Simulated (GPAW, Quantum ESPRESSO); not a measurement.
Consider Al2ZnSe4 (I-4).

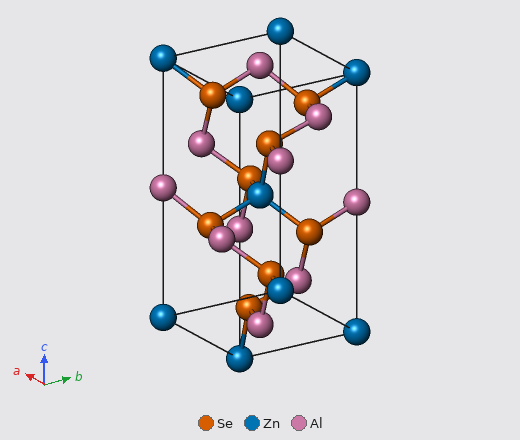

The structure (selenium orange, zinc blue, aluminium pink). Bonds to atoms that aren't drawn are left out. Some periodic images of atoms are drawn too.

```xyz
7
Lattice="-2.7515 2.7515 5.4500 2.7515 -2.7515 5.4500 2.7515 2.7515 -5.4500" Properties=species:S:1:pos:R:3 pbc="T T T"
Se    1.3758   -1.3207    4.0330
Se    1.3207    1.3758    6.8670
Se    1.3758    4.0722   -1.4170
Se    1.4308    1.3758    1.4170
Zn    0.0000    0.0000    0.0000
Al    0.0000    0.0000    5.4500
Al    0.0000    2.7515    2.7250
```

Absorber: atom 5, with 4 Se at 2.44 Å (tetrahedral, site symmetry -4). Method: Quantum ESPRESSO XSpectra, LDA, full core hole (charged cell), 7-atom cell with 5.5 Å between holes, 4×4×4 k points, dipole transitions, Lorentzian half width 0.83 eV.

Question: Where do the maxima of the Zn K edge fall?

Main maxima up to 30 eV above the zero (height): 4.7 eV (1.68), 10.8 eV (1.05), 18.3 eV (1.05), 22.2 eV (1.01) and 27.5 eV (0.98). A K edge sees empty p states on the absorber. The total-energy difference plus the lowest empty eigenvalue puts the zero at 9677.38 eV. One term is added: -30.82 eV, since the hole is spin-paired here and a spin-polarised one costs that much less in the free atom (computed apart). The photon energy is then 9646.56 eV. The tabulated edge of the element is 9659 eV. The functional and the charged cell's background leave an error in such absolute values: in the free atom LDA prices this hole 19.1 eV below PBE (computed apart), and PBE is itself good to a few eV.

The Zn K spectrum (energy from the lowest empty level; intensity scaled to a mean of 1 over the first 20 eV; the points at xe0, where the cut of filled states can leave a spike, are interpolated; polarised curves are means over the symmetry-equivalent atoms):

| E (eV) | isotropic | ε ⊥ c | ε ∥ c |
| --- | --- | --- | --- |
| -2.0 | 0.09 | 0.09 | 0.10 |
| -0.5 | 0.16 | 0.15 | 0.18 |
| 1.0 | 0.43 | 0.39 | 0.52 |
| 2.5 | 0.93 | 0.91 | 0.99 |
| 4.0 | 1.48 | 1.56 | 1.31 |
| 5.5 | 1.40 | 1.42 | 1.37 |
| 7.0 | 1.04 | 0.98 | 1.15 |
| 8.5 | 0.91 | 0.84 | 1.05 |
| 10.0 | 1.02 | 1.03 | 1.00 |
| 11.5 | 1.04 | 1.06 | 1.01 |
| 13.0 | 1.02 | 1.06 | 0.95 |
| 14.5 | 1.00 | 1.00 | 0.99 |
| 16.0 | 0.86 | 0.86 | 0.85 |
| 17.5 | 0.93 | 0.95 | 0.89 |
| 19.0 | 1.01 | 0.99 | 1.05 |
| 20.5 | 0.87 | 0.87 | 0.88 |
| 22.0 | 1.00 | 0.99 | 1.02 |
| 23.5 | 0.89 | 0.88 | 0.90 |
| 25.0 | 0.87 | 0.87 | 0.86 |
| 26.5 | 0.89 | 0.91 | 0.85 |
| 28.0 | 0.96 | 0.95 | 0.99 |
| 29.5 | 0.92 | 0.92 | 0.92 |
| 31.0 | 0.92 | 0.90 | 0.96 |

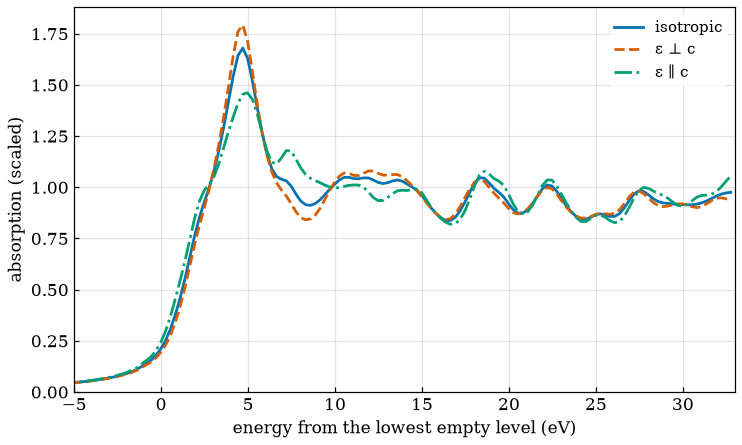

The Zn K edge.

XSpectra leaves a spike where filled states are cut (about half a line width round xe0); it is interpolated away in tables and plots. The holes are only 5.5 Å apart, so the shape is probably not converged with cell size; no larger cell was run here. The structure is a published determination, not relaxed.

Wall times of the underlying runs (LDA, Al2ZnSe4, 7 atoms, cutoff 62 Ry), all on 4 MPI ranks of Arm Neoverse V2, shared host:

| program | run | k-mesh | core hole | wall time |
| --- | --- | --- | --- | --- |
| Quantum ESPRESSO's pw.x | SCF | 7×7×7 | – | 44 s |
| Quantum ESPRESSO's pw.x | SCF | 4×4×4 | FCH | 22 s |
| Quantum ESPRESSO's xspectra.x | absorption spectrum | 4×4×4 | FCH | 59 s |

Each time is that of one step. Some steps read the files of earlier runs, which need not all be listed here.

[Banner, clock and machine lines of the logs are left out without a mark of their own.]

[Logs are printed without paths, hosts, clocks, repeated set-up lines and the standing remarks that a program may print on its own settings, such as how far it seeks lower states.]

[Hosts, paths, dates, database ids (printed as entryN), source tags and the programs' standing remarks are cut or masked in the printed files.]

[Lists of maxima count a maximum above −3 eV only where it reaches 4 % of the highest in the window and stands out from its surroundings by 2 % of it (1.5 % where it reaches 55 %); shoulders and weaker maxima are passed over, and of the rest the first, up to two pre-edge ones and the few strongest are named.]

[This study's Quantum ESPRESSO runs used version 7.5.]
